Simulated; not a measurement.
# Ta: 6 runs along one coordinate

System: Ta (Fm-3m, 1 atom in the cell).
Method: Kohn-Sham DFT of a periodic cell, PBE, built-in PAW, no spin polarisation.

The 6 runs differ only in the geometry, by an even scaling of the cell at fixed fractional positions. The structure derives from an entry of the Crystallography Open Database.

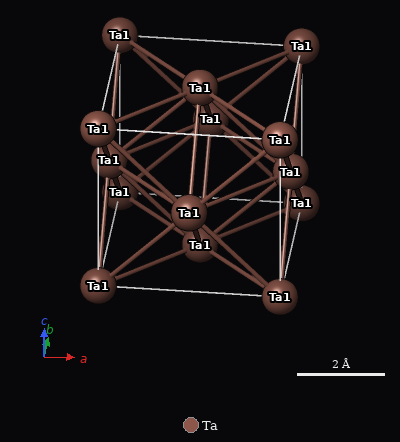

Figure 1. The structure of run 4 (ball-and-stick view of the cell 4 times as large as that of the calculation, set on its symmetry axes, seen at an oblique angle; atoms are numbered from 1 in the order of the input).

## Input of run 4
```yaml
crystal:
  lattice:
    - [0.0, 2.11, 2.11]
    - [2.11, 0.0, 2.11]
    - [2.11, 2.11, 0.0]
  atoms:
    - { symbol: Ta, position: [0.0, 0.0, 0.0] }
hamiltonian:
  xc: pbe
  pseudopotentials: { kind: paw }
kpoints:
  mp_grid: { grid: [11, 11, 11] }
scf:
  occupations: { method: fermi_dirac, width: 0.05 }
output:
  forces: true
  stress: true
  eigenvalues: true
```

Command:
```bash
dft run input.yaml --threads 1 --pin off --max-ram 2560MiB --backend cpu --events-out ev --progress --plain --runs-dir out
```

Lattice vectors (Å) and fractional positions of run 4:
```
   0.000000    2.110000    2.110000
   2.110000    0.000000    2.110000
   2.110000    2.110000    0.000000
Ta  0.000000  0.000000  0.000000
```

Run 5 differs from it as follows:
```diff
-    - [0.0, 2.11, 2.11]
-    - [2.11, 0.0, 2.11]
-    - [2.11, 2.11, 0.0]
+    - [0.0, 2.1377663421, 2.1377663421]
+    - [2.1377663421, 0.0, 2.1377663421]
+    - [2.1377663421, 2.1377663421, 0.0]
```

## Results, with one run withheld

| run | volume per atom (Å³) | free energy per atom, from the lowest run given (meV) | pressure (GPa) |
| --- | --- | --- | --- |
| 1 | 17.661 | 50.20 | 14.04 |
| 2 | 18.036 | 22.99 | 9.24 |
| 3 | 18.412 | 6.55 | 4.84 |
| 4 | 18.788 | 0.00 | 0.81 |
| 5 | 19.539 | ? | ? |
| 6 | 19.915 | 31.56 | −9.32 |

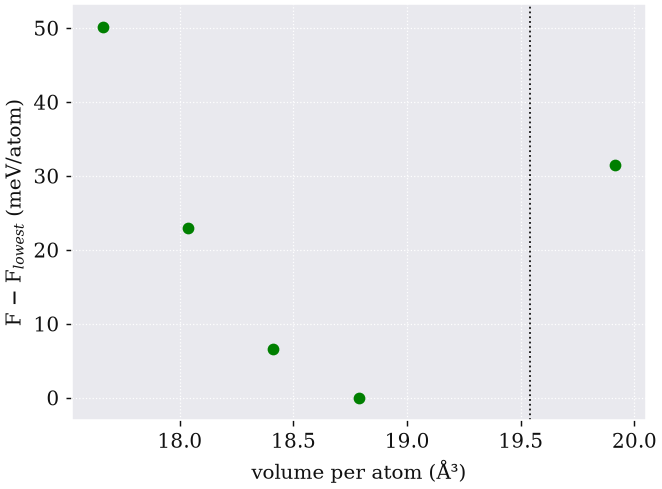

Figure 2. Free energy per atom of the runs given; the dotted line marks run 5.

What should run 5 give?

A cubic polynomial in V^(−2/3) (the Birch–Murnaghan form), fitted to the 5 runs given, misses them by under 0.01 meV per atom. With x = V^(−2/3) − 0.14278 Å⁻², it reads F = 3.3524 + 4220.3 x + 1.2515e+06 x² − 2.1488e+06 x³ (meV per atom). At run 5 it gives 13.24 meV per atom, and the run itself gives 13.25. The slope of the fit gives a pressure −dF/dV of −6.24 GPa there, and the run prints −6.25 GPa. The fit has its minimum at 18.867 Å³ per atom, where V d²F/dV² gives 190 GPa: the bulk modulus at this level, since symmetry fixes the shape and the positions.

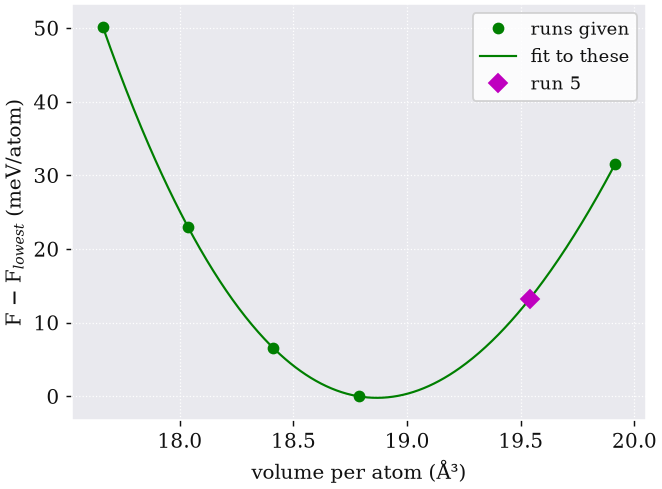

Figure 3. The fit and the withheld run.

## Output, shortened to warnings, some set-up lines, iterations and results (run 5)
```
Basis set: ecut = 420 eV, 387 PW (Γ), exchange–correlation on 48×48×48 points (8 copies of the dense FFT grid, shifted against one another)
Symmetry: 48 space group operations
k-points: 56 of 1331
Initial density: superposition of atomic densities (neutral atoms: chi_scale 0, normalization atom), corrected by the library's trained network
[...]
SCF iter   1: F=—  HF=-9931.995682 eV  |F-HF|=—  |Δ(HF+E_count)|=         —  Δρ=3.43e-3  dr2=1.27e-3  ethr=1.77e-3  ⟨swp⟩=5.9  Hψ=3542  notcnv=0
SCF iter   2: F=—  HF=-9931.995826 eV  |F-HF|=—  |Δ(HF+E_count)|=   1.44e-4  Δρ=2.24e-3  dr2=5.55e-4  ethr=9.74e-6  ⟨swp⟩=2.2  Hψ=1247  notcnv=0
SCF iter   3: F=—  HF=-9931.995911 eV  |F-HF|=—  |Δ(HF+E_count)|=   8.51e-5  Δρ=4.91e-4  dr2=1.44e-5  ethr=4.27e-6  ⟨swp⟩=2.3  Hψ=759  notcnv=0
SCF iter   4: F=—  HF=-9931.995905 eV  |F-HF|=—  |Δ(HF+E_count)|=   5.27e-6  Δρ=1.91e-4  dr2=1.94e-6  ethr=1.11e-7  ⟨swp⟩=1.7  Hψ=847  notcnv=0
SCF iter   5: F=—  HF=-9931.995906 eV  |F-HF|=—  |Δ(HF+E_count)|=   2.84e-7  Δρ=3.79e-5  dr2=1.22e-7  ethr=1.49e-8  ⟨swp⟩=2.2  Hψ=960  notcnv=0
SCF iter   6: F=-9931.995906 eV  HF=-9931.995906 eV  |F-HF|=4.47e-9  |Δ(HF+E_count)|=   3.06e-8  Δρ=1.26e-5  dr2=1.06e-8  ethr=7.69e-10  ⟨swp⟩=4.2  Hψ=1747  notcnv=0
SCF 1 converged in 6 iterations: F = -9931.995906 eV  dr2 = 1.06e-8
SCF converged after 6 iterations
Free energy (F): -9931.995906 eV
Harris-Foulkes:  -9931.995906 eV  (|F-HF|=4.47e-9)
Internal energy: -9931.984176 eV  (E = F + TS)
E sigma→0 (E₀):  -9931.990041 eV
Entropy (-TS):   -0.011730 eV (-11.730 meV/atom)
Fermi energy:    17.344674 eV
--- Per-component energies (eV) ---
  E_band       = -125.898797
  E_kinetic    = 363.403324
  E_local      = -593.370573  (includes V_loc(G=0)·N_el)
  E_nonlocal   = 13.727112
  E_hartree    = 202.705862
  E_xc         = -217.562396
  E_vxc        = -202.831801  (∫ρ·V_xc dr)
  E_paw        = -8396.085820  (= ΣΔE_a)
  E_vpaw       = -112.238753  (= ΣTr[D̂ρ^β])
  E_aug_tail   = 0.000134  (compensation charges beyond the density's cutoff)
  E_ewald      = -1304.801819
  E_smearing   = -0.011730  (= −TS)
  E_closure    = -0.000000  (closes the sum)
  Σ components = -9931.995906   (vs F -9931.995906, Δ=0.00e0)
--- Forces (eV/Å), atoms counted from 1 ---
  atom   1  Ta    -0.00000000    -0.00000000    -0.00000000
  max |Σ_I F_I| component: 2.55e-31 eV/Å
--- Stress (GPa, compression-positive) ---
       -6.245989      -0.000000      -0.000000
       -0.000000      -6.245989       0.000000
        0.000000      -0.000000      -6.245989
  P = ⅓ Tr σ = -6.2460 GPa (-62.460 kbar)
```

Notes: Spin–orbit coupling is left out, which matters for Ta.

Time and hardware: 6 timed runs behind this (PBE single point) needed 0.7 to 0.94 s of wall time each (median 0.82 s), on one thread of Intel Xeon at 2.3 GHz. The hosts were shared with other jobs. The program was a development build.
